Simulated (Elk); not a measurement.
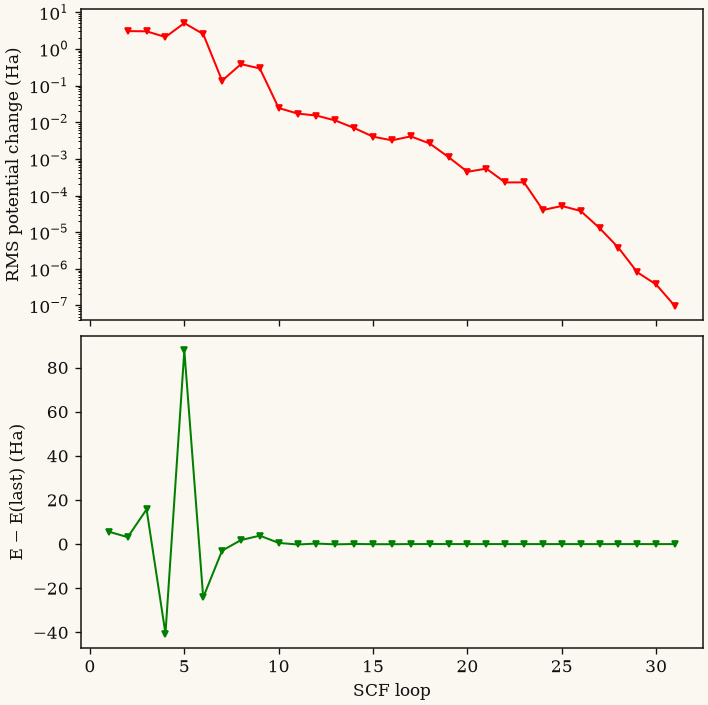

The plot shows the SCF loops of a calculation: RMS potential change, total energy less its last value. The target for the potential change is 10⁻⁶ Ha, and the program also tests an averaged energy change.

The run: HoAs (Fm-3m, 2 atoms in the cell; volume scaled by 1.04), by Elk 11.2.3, patched build, DFT, PBE, all-electron APW+lo, Dirac cores, scalar-relativistic bands; R·Gmax 8, smearing of 0.082 eV, 9×9×9 k-mesh, collinear spins.

How did this run end?

Converged, in 31 loops. The potential change falls unevenly and jumps up by a factor of two or more twice on the way down. One closing loop follows, which isn't drawn. The state reached needn't be the lowest one.

Read the potential change at the first and at the last step drawn.

It starts near 3 and ends near 10⁻⁷ Ha.

Time and hardware: the Elk run behind this (2 atoms in its input) needed 3.9 min (wall time) on one thread (processor not recorded).
